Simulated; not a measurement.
## Single-point calculation of C2H3FN (charge −1)

- system: C2H3FN, charge −1
- method: RHF-MP2, frozen core/def2-QZVPPD

The geometry is a complex of two molecules. The geometry comes from this level: PBE0-D4/def2-TZVPD.

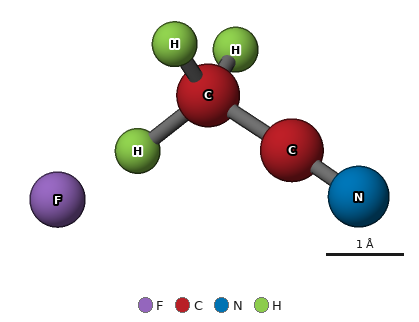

Figure 1. The input geometry (ball-and-stick view, seen at a tilt). Bond lengths as drawn: C–C 1.43 Å, C–H 1.09 to 1.25 Å and C–N 1.16 Å.

## Input file
```yaml
crystal:
  periodic: [false, false, false]
  atoms:
    - {symbol: F, position_ang: [-0.186396, -0.033949, -2.386057]}
    - {symbol: C, position_ang: [-0.297110, -0.224491, 0.168024]}
    - {symbol: C, position_ang: [0.693301, 0.466974, 0.933526]}
    - {symbol: N, position_ang: [1.507325, 1.036754, 1.528617]}
    - {symbol: H, position_ang: [-1.292169, 0.138315, 0.441987]}
    - {symbol: H, position_ang: [-0.181942, -0.087302, -1.066536]}
    - {symbol: H, position_ang: [-0.243007, -1.296302, 0.380440]}
basis:
  gaussian: {orbitals: "def2-QZVPPD.json"}
total_charge: -1
correlation: {method: mp2}
```

Run on 4 threads of Arm Neoverse V1, 23 GiB of memory available, shared host.

Command:
```bash
dft run in.yaml --threads 4 --pin off --events-out ev --progress --plain --max-ram 9574MiB
```

## What the program printed
```
Functional definition: HF
  name "HF"
  cite "Fock, Z. Phys. 61, 126 (1930) doi:10.1007/BF01340294"
  parent pbe
  exchange = exact_x
  correlation = 0
2076 factors; integrals over basis functions are off by at most 1.0e-3 eV
mean field evaluation 1: about -6296.2497 eV, gradient 3.0e1 eV
mean field evaluation 2: about -6296.2508 eV, gradient 3.0e1 eV
mean field evaluation 4: about -6298.5726 eV, gradient 3.8e0 eV
mean field evaluation 8: about -6298.6334 eV, gradient 1.7e-1 eV
mean field -6298.63354817 eV, -231.4705135280 hartree, gradient 4.0e-6 eV, S^2 0.000000; 0 other end points of the search recorded, 0 dependent functions left out
4 core orbitals not correlated: weight in the atoms' cores, before any rotation towards them, 1.000 or more for the frozen orbitals, at most 0.000 for the correlated occupied ones
reference -6298.63354817 eV, -231.4705135280 hartree; 12, 12 occupied and 338, 338 virtual orbitals, 2076 factors
second order -23.62667842 eV of doubles, -0.00000000 eV of singles
Total energy: -6322.26022659 eV, -232.3387779453 hartree
```

## Key numbers

| quantity | value |
| --- | --- |
| outcome | converged |
| total energy | −6322.2602 eV |
| mean-field energy | −6298.6335 eV |
| SCF solution under orbital rotations | stable |
| wall time | 9.5 s (CPU time 36 s) |
| peak memory | 1.4 GiB |
